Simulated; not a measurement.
# Formation energy and levels of the complex V_Al-Bi_N in AlN (F-43m), part 2 of 2

Aim: at which Fermi levels does V_Al-Bi_N in AlN (F-43m) change its charge? The model is a cell of 54 host atoms with 1 site emptied and Bi put on another atom's site.

Place-levels on r2SCAN runs: charge-transition levels and formation energies with image-charge correction and potential alignment at the atomic sites; PAW set soft_1.

So far: Set-up; The runs of each charge state.

### 3. Placing the levels, r2SCAN

A charged cell interacts with its images and the background, and its potential has another zero than the host's. place-levels removes the first by a point-charge model, screened by the static dielectric constant since the ions have relaxed around the charge, and the second by comparing potentials at atoms far from the defect.

The host is a run of the defect-free crystal in the same cutoffs, grids and k-points, so that basis and sampling errors cancel in part in the differences. The host is run in a cell of 2 atoms on a matching mesh. Its band edges are searched through the zone by a band path, so the gap is smaller than, or equal to, that on the mesh. Chemical potentials are energies per atom of Al (fcc), N (N2 molecule) and Bi (A7 rhombohedral), run with the same functional and cutoff.

levels.point.yaml

```yaml
host:
  run: host.point.run
states: [qm3.point.run, qm3_M2.point.run, qm2_M1.point.run, qm1.point.run, qm1_M2.point.run, q0_M1.point.run, qp1.point.run, qp1_M2.point.run]
geometry_from:
  qm3.point.run: qm3.relax.run
  qm3_M2.point.run: qm3_M2.relax.run
  qm2_M1.point.run: qm2_M1.relax.run
  qm1.point.run: qm1.relax.run
  qm1_M2.point.run: qm1_M2.relax.run
  q0_M1.point.run: q0_M1.relax.run
  qp1.point.run: qp1.relax.run
  qp1_M2.point.run: qp1_M2.relax.run
  host.point.run: host.relax.run
chemical_potentials:
  Al:
    energy: -540.418346
    dataset: <sha256 of the dataset>
  "N":
    energy: -384.814403
    dataset: "<sha256 of the dataset>"
  Bi:
    energy: -12413.333252
    dataset: "<sha256 of the dataset>"
epsilon: 4.64
static_epsilon: 8.51
vertical:
  - { from: qm3.point.run, to: qm3.point_neutral.run }
  - { from: qm3_M2.point.run, to: qm3_M2.point_neutral.run }
  - { from: qm2_M1.point.run, to: qm2_M1.point_neutral.run }
  - { from: qm1.point.run, to: qm1.point_neutral.run }
  - { from: qm1_M2.point.run, to: qm1_M2.point_neutral.run }
  - { from: qp1.point.run, to: qp1.point_neutral.run }
  - { from: qp1_M2.point.run, to: qp1_M2.point_neutral.run }
```

On the command line:

```
$ dft place-levels levels.point.yaml -- --threads 4 --pin off --max-ram 7536MiB
```

The log of the run:

```text
[... repeated set-up lines and file paths are left out, and long positions are rounded to six places ...]
(+1/0) 3.002 eV above the valence edge, 0.917 eV under the conduction edge
(0/-1) 3.259 eV above the valence edge, 0.659 eV under the conduction edge
(-1/-2) 4.018 eV above the valence edge, in the conduction band
(-2/-3) 4.142 eV above the valence edge (+4.743 eV without the band-filling correction), in the conduction band
formation energy of charge +1: +8.952 eV with the Fermi level at the valence edge
formation energy of charge 0: +11.954 eV with the Fermi level at the valence edge
formation energy of charge -1: +15.213 eV with the Fermi level at the valence edge
formation energy of charge -2: +19.231 eV with the Fermi level at the valence edge
formation energy of charge -3: +23.372 eV with the Fermi level at the valence edge
vertical -3 to 0: no energy, since no alignment is typed
  the change from vertical[0].from (qm3.point.run) to vertical[0].to (qm3.point_neutral.run): by its potential at epsilon 4.64 it stands at 0.402 0.589 0.735, with an rms radius of about 2.2 Å (1.1 1.6 1.1 Å across the planes of the cell's vectors); [...]
vertical -3 to 0: no energy, since no alignment is typed
  the change from vertical[1].from (qm3_M2.point.run) to vertical[1].to (qm3_M2.point_neutral.run): by its potential at epsilon 4.64 it stands at 0.388 0.463 0.689, with an rms radius of about 2.9 Å (1.9 1.8 1.2 Å across the planes of the cell's vectors); [...]
vertical -2 to 0: no energy, since no alignment is typed
  the change from vertical[2].from (qm2_M1.point.run) to vertical[2].to (qm2_M1.point_neutral.run): by its potential at epsilon 4.64 it stands at 0.398 0.559 0.731, with an rms radius of about 2.1 Å (1.1 1.4 1.1 Å across the planes of the cell's vectors); [...]
vertical -1 to 0: no energy, since no alignment is typed
  the change from vertical[3].from (qm1.point.run) to vertical[3].to (qm1.point_neutral.run): by its potential at epsilon 4.64 it stands at 0.389 0.520 0.722, with an rms radius of about 1.8 Å (1.0 1.0 1.0 Å across the planes of the cell's vectors); [...]
vertical -1 to 0: no energy, since no alignment is typed
  the change from vertical[4].from (qm1_M2.point.run) to vertical[4].to (qm1_M2.point_neutral.run): by its potential at epsilon 4.64 it stands at 0.393 0.560 0.726, with an rms radius of about 2.0 Å (1.0 1.4 1.0 Å across the planes of the cell's vectors); [...]
vertical +1 to 0: no energy, since no alignment is typed
  the change from vertical[5].from (qp1.point.run) to vertical[5].to (qp1.point_neutral.run): by its potential at epsilon 4.64 it stands at 0.397 0.528 0.731, with an rms radius of about 2.1 Å (0.8 1.8 0.8 Å across the planes of the cell's vectors); [...]
vertical +1 to 0: no energy, since no alignment is typed
  the change from vertical[6].from (qp1_M2.point.run) to vertical[6].to (qp1_M2.point_neutral.run): by its potential at epsilon 4.64 it stands at 0.419 0.496 0.752, with an rms radius of about 2.5 Å (1.1 1.9 1.1 Å across the planes of the cell's vectors); [...]
  edges by r2scan, gap 3.918 eV; the host is sampled to repeats of 18.54 Å
  the defect's cells are sampled to repeats of 18.54 Å, like sampling
  charge +1: -36553.6831 eV with its correction of +0.659 eV, at epsilon 8.51, aligned at sites: +0.3630 eV, mean over 16 atomic sites at or beyond 4.63 Å from the defect at [0.3750, 0.5417, 0.7083], with +0.000000 for the charge's moments and without [...]
  charge 0: +0.000 eV for its dipole among its images, +0.000 omitted
  charge -1: -36534.0210 eV with its correction of -0.098 eV, at epsilon 8.51, aligned at sites: +0.3939 eV, mean over 16 atomic sites at or beyond 4.63 Å from the defect at [0.3750, 0.5417, 0.7083], with +0.000000 for the charge's moments and without [...]
  charge -2: -36523.3025 eV with its correction of +0.375 eV, at epsilon 8.51, aligned at sites: +0.4042 eV, mean over 16 atomic sites at or beyond 4.63 Å from the defect at [0.3750, 0.5417, 0.7083], with +0.000000 for the charge's moments and without [...]
  charge -3: -36511.8586 eV with its correction of +1.389 eV, at epsilon 8.51, aligned at sites: +0.4247 eV, mean over 16 atomic sites at or beyond 4.63 Å from the defect at [0.3750, 0.5417, 0.7083], with +0.000000 for the charge's moments and without [...]
  charge +1: states[6] (qp1.point.run) stands 0.251 eV higher, with a moment of 0.00 μB against 2.00
  charge -1: states[3] (qm1.point.run) stands 0.074 eV higher, with a moment of 0.00 μB against 2.00
  charge -3: states[1] (qm3_M2.point.run) stands 0.841 eV higher, with a moment of 2.00 μB against 0.00
  of states[7] (qp1_M2.point.run): it parts from the run at its places by a charge that spreads by about 1.9 Å along one vector (1.3 Å or more is wide), by its potential at epsilon 4.64, taken for that of held ions (one typed too small widens it), where the [...]
  of states[5] (q0_M1.point.run): its sublattices stand up to 0.0108 Å off the host's, which by the two runs' forces adds about +0.02 eV to its energy against the host's, and moves the band edges: relax the crystal first, and build the cells on it; [...]
  of states[4] (qm1_M2.point.run): it parts from the run at its places by a charge that spreads by about 1.4 Å along one vector (1.3 Å or more is wide), by its potential at epsilon 4.64, taken for that of held ions (one typed too small widens it), where the [...]
  of states[2] (qm2_M1.point.run): it parts from the run at its places by a charge that spreads by about 1.4 Å along one vector (1.3 Å or more is wide), by its potential at epsilon 4.64, taken for that of held ions (one typed too small widens it), where the [...]
  of states[0] (qm3.point.run): it parts from the run at its places by a charge that spreads by about 1.6 Å along one vector (1.3 Å or more is wide), by its potential at epsilon 4.64, taken for that of held ions (one typed too small widens it), where the cell [...]
  of states[6] (qp1.point.run): it parts from the run at its places by a charge that spreads by about 1.8 Å along one vector (1.3 Å or more is wide), by its potential at epsilon 4.64, taken for that of held ions (one typed too small widens it), where the cell [...]
  of states[3] (qm1.point.run): its alignment with the host at atomic sites is doubtful: the mean over the far sites moves by +0.0729 eV from their farther parts to their nearer, more than 0.05 eV. [...]
  of states[1] (qm3_M2.point.run): it parts from the run at its places by a charge that spreads by about 1.9 Å along one vector (1.3 Å or more is wide), by its potential at epsilon 4.64, taken for that of held ions (one typed too small widens it), where the [...]
  of vertical[0].from (qm3.point.run): its displacements don't fall off away from the defect: farther atoms stand 0.018 Å off the host's places. [...]
  of vertical[0].to (qm3.point_neutral.run): its displacements don't fall off away from the defect: farther atoms stand 0.018 Å off the host's places. [...]
  of vertical[1].from (qm3_M2.point.run): its displacements don't fall off away from the defect: farther atoms stand 0.035 Å off the host's places. [...]
  of vertical[1].to (qm3_M2.point_neutral.run): its displacements don't fall off away from the defect: farther atoms stand 0.035 Å off the host's places. [...]
  of vertical[2].from (qm2_M1.point.run): its displacements don't fall off away from the defect: farther atoms stand 0.023 Å off the host's places. [...]
  of vertical[2].to (qm2_M1.point_neutral.run): its displacements don't fall off away from the defect: farther atoms stand 0.023 Å off the host's places. [...]
  of vertical[3].from (qm1.point.run): its displacements don't fall off away from the defect: farther atoms stand 0.031 Å off the host's places. [...]
  of vertical[3].to (qm1.point_neutral.run): its displacements don't fall off away from the defect: farther atoms stand 0.031 Å off the host's places. [...]
  of vertical[4].from (qm1_M2.point.run): its displacements don't fall off away from the defect: farther atoms stand 0.021 Å off the host's places. [...]
  of vertical[4].to (qm1_M2.point_neutral.run): its displacements don't fall off away from the defect: farther atoms stand 0.021 Å off the host's places. [...]
  of vertical[5].from (qp1.point.run): its displacements don't fall off away from the defect: farther atoms stand 0.026 Å off the host's places. [...]
  of vertical[5].to (qp1.point_neutral.run): its displacements don't fall off away from the defect: farther atoms stand 0.026 Å off the host's places. [...]
  of vertical[6].from (qp1_M2.point.run): its displacements don't fall off away from the defect: farther atoms stand 0.014 Å off the host's places. [...]
  of vertical[6].to (qp1_M2.point_neutral.run): its displacements don't fall off away from the defect: farther atoms stand 0.014 Å off the host's places. [...]
```

It took 0.99 s on 4 threads of Arm Neoverse V1, shared host.

Levels between the charges placed, in eV above the valence top:

```
        gap (eV)  (+1/0)  (0/−1)  (−1/−2)  (−2/−3)
r2SCAN      3.92    3.00    3.26     4.02     4.14
```

Corrections by state:

```csv
charge,moment (μB),image terms and alignment (eV),band filling (eV),ε used,"over the lowest of its charge, as the program ranks them, band filling apart (eV)"
+1,2.0,0.659,-,8.51,0.000
0,1.0,0.000,-,-,0.000
−1,2.0,-0.098,-,8.51,0.000
−2,1.0,0.375,-,8.51,0.000
−3,0.0,1.389,-0.602,8.51,0.000
+1,0.0,0.661,-,8.51,0.251
−1,0.0,-0.097,-,8.51,0.074
−3,2.0,1.261,-,8.51,0.841
```

The charged structures listed were also run neutral, and place-levels reads from each pair, by the potential or the spins, how wide the charge is by which they differ; that can be the carrier of either run.

```
charge  rms radius (Å)  spread where it is widest against the cell (Å)  wide from (Å)  reading
    +1             2.5                                            1.91           1.31     wide
    −1             2.0                                            1.41           1.31     wide
    −2             2.1                                            1.40           1.31     wide
    −3             2.2                                            1.56           1.31     wide
```

The neutral runs of these pairs need not share the spin of the lowest neutral state, and very wide values only mean spread over the cell.

From the program's caveats on the states, each cut to its opening words:

- charge +1 (2 μB), −3 (2 μB): it parts from the run at its places by a charge that spreads by about 1.9 Å along one vector (1.3 Å or more is wide), by its potential at epsilon 4.64, taken [...]
- charge +1 (2 μB): its displacements don't fall off away from the defect: farther atoms stand 0.014 Å off the host's places
- charge +1 (2 μB), 0 (1 μB), −1 (2 μB), −2 (1 μB), −3 (2 μB): flagged: stability check not made
- charge 0 (1 μB): its sublattices stand up to 0.0108 Å off the host's, which by the two runs' forces adds about +0.02 eV to its energy against the host's, and moves the band [...]
- charge 0 (1 μB): its displacements don't fall off away from the defect: farther atoms stand 0.027 Å off the host's places
- charge −1 (2 μB), −2 (1 μB): it parts from the run at its places by a charge that spreads by about 1.4 Å along one vector (1.3 Å or more is wide), by its potential at epsilon 4.64, taken [...]
- charge −1 (2 μB): its alignment with the host at atomic sites is doubtful: the mean over the far sites moves by +0.0710 eV from their farther parts to their nearer, more than [...]
- charge −1 (2 μB): its sublattices stand up to 0.0064 Å off the host's, which by the two runs' forces adds about +0.02 eV to its energy against the host's, and moves the band [...]
- charge −1 (2 μB): its displacements don't fall off away from the defect: farther atoms stand 0.021 Å off the host's places
- charge −2 (1 μB): its alignment with the host at atomic sites is doubtful: the mean over the far sites moves by +0.1036 eV from their farther parts to their nearer, more than [...]
- charge −2 (1 μB): its sublattices stand up to 0.0042 Å off the host's, which by the two runs' forces adds about +0.01 eV to its energy against the host's, and moves the band [...]
- charge −2 (1 μB): its displacements don't fall off away from the defect: farther atoms stand 0.023 Å off the host's places
- charge −3: it parts from the run at its places by a charge that spreads by about 1.6 Å along one vector (1.3 Å or more is wide), by its potential at epsilon 4.64, taken [...]
- charge −3: a band-filling correction moves a carrier to the host's band edge, which changes its energy by -0.602 eV

The host's formation energy from the elements is -1.603 eV per atom; it sets how far the chemical potentials can move.

Limit set by the element alone; other compounds of these elements are not counted. Chemical potentials from the elements' reference states: Al 0.00 eV, N -3.21 eV, Bi 0.00 eV. Formation energies (Al-rich), with the Fermi level at the valence top and at the conduction bottom (gap 3.92 eV):

```csv
charge,at valence top (eV),at conduction bottom (eV),correction included (eV)
+1,5.75,9.67,0.66
0,8.75,8.75,0.00
−1,12.01,8.09,-0.10
−2,16.03,8.19,0.38
−3,20.17,8.41,0.79
```

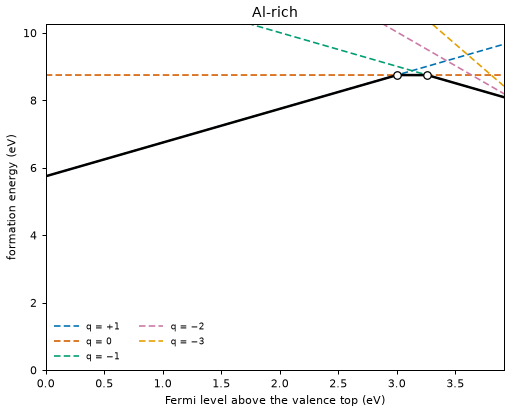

Formation energy against Fermi level; the thick line follows the lowest charge state and circles mark the transition levels.

Limit set by the element alone; other compounds of these elements are not counted. Chemical potentials from the elements' reference states: N 0.00 eV, Al -3.21 eV, Bi 0.00 eV. Formation energies (N-rich), with the Fermi level at the valence top and at the conduction bottom (gap 3.92 eV):

| charge | at valence top (eV) | at conduction bottom (eV) | correction included (eV) |
| --- | --- | --- | --- |
| +1 | 5.75 | 9.67 | 0.66 |
| 0 | 8.75 | 8.75 | 0.00 |
| −1 | 12.01 | 8.09 | -0.10 |
| −2 | 16.03 | 8.19 | 0.38 |
| −3 | 20.17 | 8.41 | 0.79 |

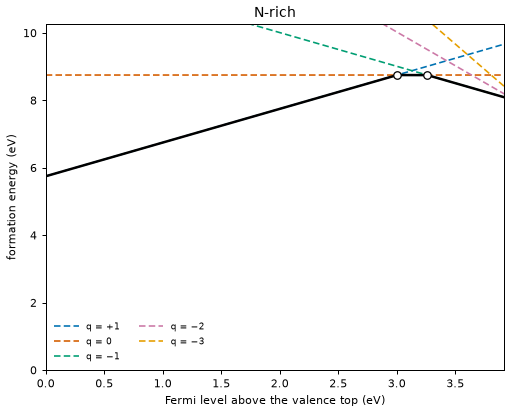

Formation energy against Fermi level; the thick line follows the lowest charge state and circles mark the transition levels.

### 4. The same at the relaxations' own k-points

The relaxations' own energies give the levels at their sampling, for comparison.

levels.relax_mesh.yaml

```yaml
host:
  run: host.relax.run
states: [qm3.relax.run, qm3_M2.relax.run, qm2_M1.relax.run, qm1.relax.run, qm1_M2.relax.run, q0_M1.relax.run, qp1.relax.run, qp1_M2.relax.run]
chemical_potentials:
  Al:
    energy: -540.418346
    dataset: <sha256 of the dataset>
  "N":
    energy: -384.814403
    dataset: "<sha256 of the dataset>"
  Bi:
    energy: -12413.333252
    dataset: "<sha256 of the dataset>"
```

On the command line:

```
$ dft place-levels levels.relax_mesh.yaml -- --threads 4 --pin off --max-ram 7536MiB
```

The log of the run:

```text
(+1/0) 3.008 eV above the valence edge, 0.862 eV under the conduction edge
(0/-1) 3.314 eV above the valence edge, 0.556 eV under the conduction edge
(-1/-2) 4.188 eV above the valence edge, in the conduction band; not on the lower envelope
[...]
formation energy of charge +1: +8.675 eV with the Fermi level at the valence edge
formation energy of charge 0: +11.683 eV with the Fermi level at the valence edge
formation energy of charge -1: +14.997 eV with the Fermi level at the valence edge
formation energy of charge -2: +19.186 eV with the Fermi level at the valence edge
formation energy of charge -3: +23.292 eV with the Fermi level at the valence edge
  edges by r2scan, gap 3.870 eV; the host is sampled to repeats of 9.27 Å
[... the lines on each state left out ...]
```

The job ended after 0.26 s (4 threads).

Levels between neighbouring charges, in eV above the valence top:

```csv
,gap (eV),(+1/0),(0/−1),(−1/−2),(−2/−3)
"one point at (¼, ¼, ¼)",3.87,3.01,3.31,4.19,4.11
a 2×2×2 shifted mesh,3.92,3.00,3.26,4.02,4.14
```

Going from one point at (¼, ¼, ¼) to a 2×2×2 shifted mesh moves the levels that carry no band-filling term by up to 0.17 eV and formation energies against the elements by up to 0.28 eV; band-filling terms, which differ between samplings, are in these energies.

### 5. Results

| Quantity | Value |
| --- | --- |
| gap of the host | 3.92 eV (r2SCAN) |
| level (plus 1/0) | 3.00 eV above the valence top |
| level (0/minus 1) | 3.26 eV above the valence top |
| level (minus 1/minus 2) | 4.02 eV above the valence top, past the conduction bottom |
| level (minus 2/minus 3) | 4.14 eV above the valence top, past the conduction bottom (4.74 eV above the valence top without the band-filling term) |
| lowest of the charges placed, just above the valence top (0.02 eV) | +1 |
| lowest of the charges placed, just below the conduction bottom (0.02 eV) | −1 |
| lowest formation energy at mid-gap of the charges run, Al-rich | 7.71 eV |
| lowest formation energy at mid-gap of the charges run, N-rich | 7.71 eV |

What this shows: Of the charges placed (−3, −2, −1, 0 and +1), the lowest changes at 3.00 eV (+1/0) and 3.26 eV (0/−1) above the valence top, in a gap of 3.92 eV. (−1/−2) lies 0.10 eV from a band edge, less than the doubt on such levels. Charges above +1 were not placed, so these runs say nothing of levels that involve them. States placed: +1 at 2 μB and 0 μB; 0 at 1 μB; −1 at 2 μB and 0 μB; −2 at 1 μB; −3 at 0 μB and 2 μB. Other spin states or structures, where not listed, weren't placed. The program finds carriers beyond a band edge of the host and adds a band-filling term at charge −3 (-0.60 eV); steps to such a charge show no bound level, and a defect level inside a band would be read the same way. Bi is taken at its element; compounds, which aren't counted here, bound the chemical potentials and would shift these formation energies. Going from one point at (¼, ¼, ¼) to a 2×2×2 shifted mesh moves the levels that carry no band-filling term by up to 0.17 eV and formation energies against the elements by up to 0.28 eV; band-filling terms, which differ between samplings, are in these energies. The program doubts the alignment of potentials for at least one state, a sign that the cell is small. What this leaves open: r2SCAN makes the gap too small and tends to spread out bound carriers; where a gas molecule sets a chemical potential or the host's formation energy, its binding is uncorrected; spin–orbit coupling, which can matter with heavy atoms, is left out; force components of up to 0.51 eV/Å remain in a run at the final settings.

[Logs are printed without paths, hosts, clocks, repeated set-up lines and the standing remarks that a program may print on its own settings, such as how far it seeks lower states.]

[Hosts, paths, dates, database ids (printed as entryN), source tags and the programs' standing remarks are cut or masked in the printed files.]

[Where a table of states has a column of steps, it counts the stored structures, which are thinned; the runs took as many ionic steps or more.]

[A defect's name tells the site on which it was built; relaxed atoms can leave that site.]

[For some hosts the program warned that the k-mesh of the response run may be too coarse for force constants and the static dielectric constant; such warnings are not shown here.]
